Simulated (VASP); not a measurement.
# Phonons of LaB₆

LaB₆ in the cubic space group Pm3̄m, a = 4.099 Å. Frequencies computed with LDA in VASP by finite displacements in a supercell. The density of states beside it is slightly smoothed.

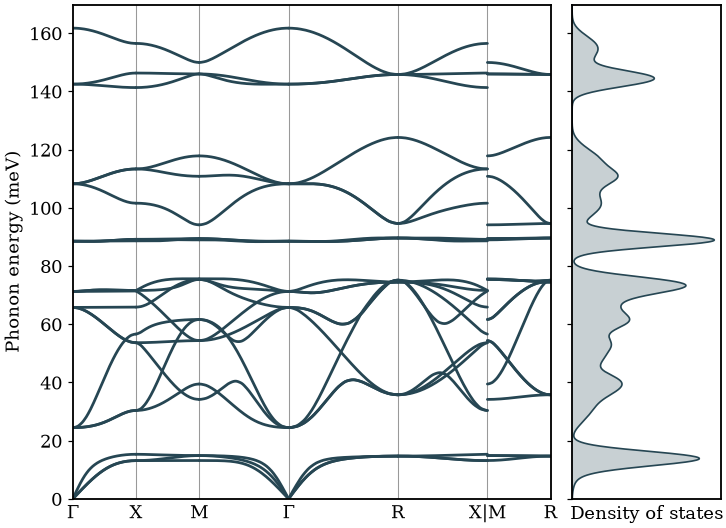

On the lines shown the spectrum ends at 161.7 meV, at Γ. Between 124.2 and 141.3 meV there are no modes; this gap parts the lower 18 branches from the upper 3. Half of the modes lie below 73.3 meV. Along Γ–X, for example, the two lowest branches coincide: they are the transverse acoustic pair, which reaches 13.2 meV at X. The zero-point energy comes to 114 meV per atom.

Run time: 39 min on 4 MPI ranks of AMD EPYC 7R43 (Zen 3), shared host (VASP, finite displacements, LDA, LaB6, 28 atoms, k-mesh 5×5×5, cutoff 390 eV).
